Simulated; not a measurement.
# Single-point calculation, with input and output: C2H7In

- system: C2H7In
- method: RKS PBE0-D4/def2-TZVP

The geometry comes from this level: r2SCAN-D4/def2-SVP.

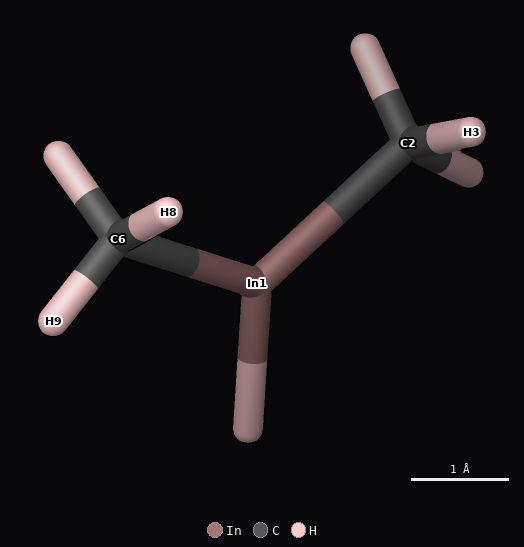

Fig. 1: The structure as given in the input (stick view, seen at a tilt; atoms are numbered from 1 in the order of the input). Sticks mark near contacts. Bond lengths as drawn: C–H 1.10 Å, C–In 2.18 Å and H–In 1.74 Å.

**The input**
```yaml
crystal:
  periodic: [false, false, false]
  atoms:
    - {symbol: In, position_ang: [-0.424091, -0.726627, -0.003645]}
    - {symbol: C, position_ang: [1.751147, -0.712050, 0.000509]}
    - {symbol: H, position_ang: [2.117581, -0.251244, 0.932567]}
    - {symbol: H, position_ang: [2.127796, -0.100095, -0.835164]}
    - {symbol: H, position_ang: [2.174803, -1.723785, -0.081059]}
    - {symbol: C, position_ang: [-1.480616, 1.174873, 0.004293]}
    - {symbol: H, position_ang: [-1.287569, 1.708685, -0.940861]}
    - {symbol: H, position_ang: [-1.109187, 1.814290, 0.821427]}
    - {symbol: H, position_ang: [-2.567114, 1.046792, 0.117993]}
    - {symbol: H, position_ang: [-1.302750, -2.230849, -0.016060]}
basis:
  gaussian: {orbitals: def2-TZVP, initial_orbitals: start.molden}
hamiltonian: {xc: pbe0, dispersion: d4}
scf: {omitted_lower_state_checks: [starts]}
output: {orbitals: {seedname: orbitals}}
```

Hardware: 4 threads of Arm Neoverse V2, 23 GiB of memory available, shared host.

Launched with:
```bash
dft run in.yaml --threads 4 --pin off --events-out ev --progress --plain --max-ram 3916MiB
```

**What the program printed**
```
Functional definition: PBE0
  name "PBE0"
  cite "Adamo & Barone, J. Chem. Phys. 110, 6158 (1999) doi:10.1063/1.478522"
  cite "Perdew, Burke & Ernzerhof, Phys. Rev. Lett. 77, 3865 (1996) doi:10.1103/PhysRevLett.77.3865"
  parent pbe
  parameter a = 0.25
  parameter kappa = 0.804
  parameter beta = 0.06672455060314922
  exchange = (1 - a)*pbe_x(kappa = kappa, mu = beta*pi^2/3) + a*exact_x
  correlation = pbe_c(beta = beta)
these checks for a lower state are left out or cut short: starts
1149 factors; their error is unknown
mean field evaluation 1: about -7358.2513 eV, gradient 6.6e1 eV
mean field evaluation 2: about -7359.4768 eV, gradient 1.4e0 eV
mean field evaluation 4: about -7359.5169 eV, gradient 3.6e-1 eV
mean field evaluation 8: about -7359.5171 eV, gradient 9.6e-6 eV
mean field -7359.51705724 eV, -270.4572633937 hartree, gradient 9.6e-6 eV, S^2 0.000000; 0 other end points of the search recorded, 0 dependent functions left out
reference -7359.51709536 eV, -270.4572647946 hartree; 20, 20 occupied and 134, 134 virtual orbitals, 1149 factors
Total energy: -7359.64025883 eV, -270.4617909686 hartree
Checks for a lower state left out: starts
```

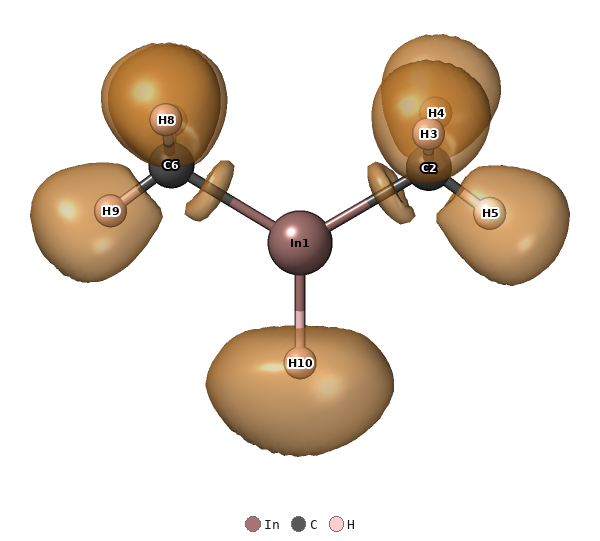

Fig. 2: Isosurface of the electron localisation function at 0.8 (orange), seen face on. Core shells and regions of very low density are left out. The ELF exceeds this value in seven regions around hydrogen nuclei and two lobes of the valence shell of C pointing towards In. Values along some short contacts: C–In (2.18 Å): the ELF peaks at about 0.90 in the valence shell of C, 0.7 Å from its nucleus, and drops to about 0.20 between the two atoms. C–H (1.10 Å): the ELF climbs to about 1 towards the hydrogen, as it does in any bond to H (a covalent bond by its length).

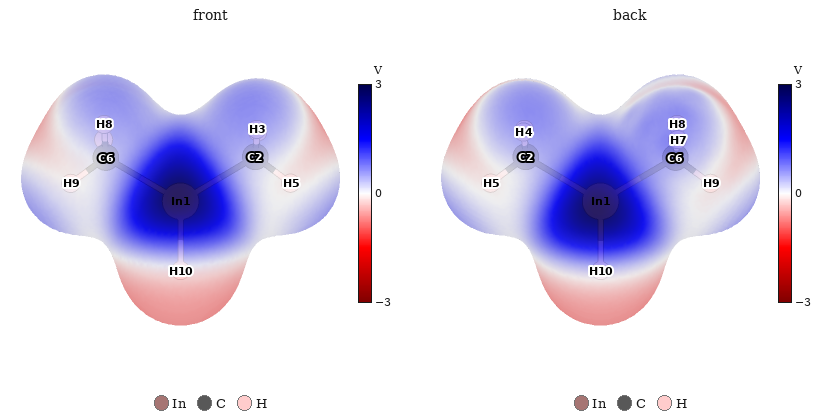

Fig. 3: The molecular electrostatic potential painted on the density surface at 0.002 e/bohr³, seen face on and from behind; the colour scale runs from red (negative) to blue (positive).

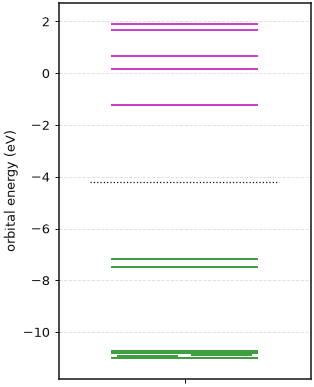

Fig. 4: Orbital energies near the frontier; the dotted line parts filled from empty levels, and levels within 0.02 eV of each other stand side by side. Highest filled −7.19 eV, lowest empty −1.23 eV, 5.96 eV apart.

**Summary**

| quantity | value |
| --- | --- |
| outcome | converged |
| total energy | −7359.6403 eV |
| mean-field energy | −7359.5171 eV |
| dispersion energy | −0.1232 eV |
| SCF solution under orbital rotations | stable |
| HOMO | −7.19 eV |
| LUMO | −1.23 eV |
| wall time | 1.4 s (CPU time 4.9 s) |
| peak memory | 0.28 GiB |
